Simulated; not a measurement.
# As on the S site in Ga₂S₃: how the atoms around it move

As on the S site in Ga₂S₃, a crystal with space group Cc: neutral, in a supercell of 40 atoms whose total spin moment was set to 1 μB. The atoms were relaxed with PBEsol.

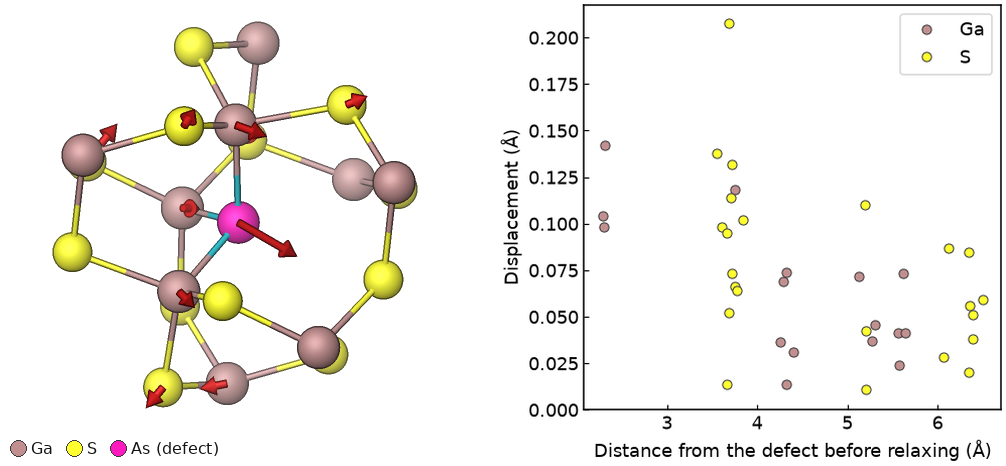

Left: the surroundings of the defect before relaxing, with arrows 5 times as long as the displacements. Right: how far each other atom moves.

The nearest neighbours of the As atom are three Ga. Their distance from it grows from 2.30 to 2.42 Å on average. Most of their motion is sideways. As itself leaves the site's centre by 0.35 Å. The largest displacement of another atom is 0.21 Å; beyond 4.7 Å, half the shortest distance between a defect and its periodic image, no atom moves by more than 0.11 Å.

Run time: 4 min on 2 threads of Arm Neoverse V2, shared host (relaxation of atoms, PBEsol, spin-polarised, Ga16AsS23, 40 atoms, k-mesh 1×1×1, cutoff 420 eV).
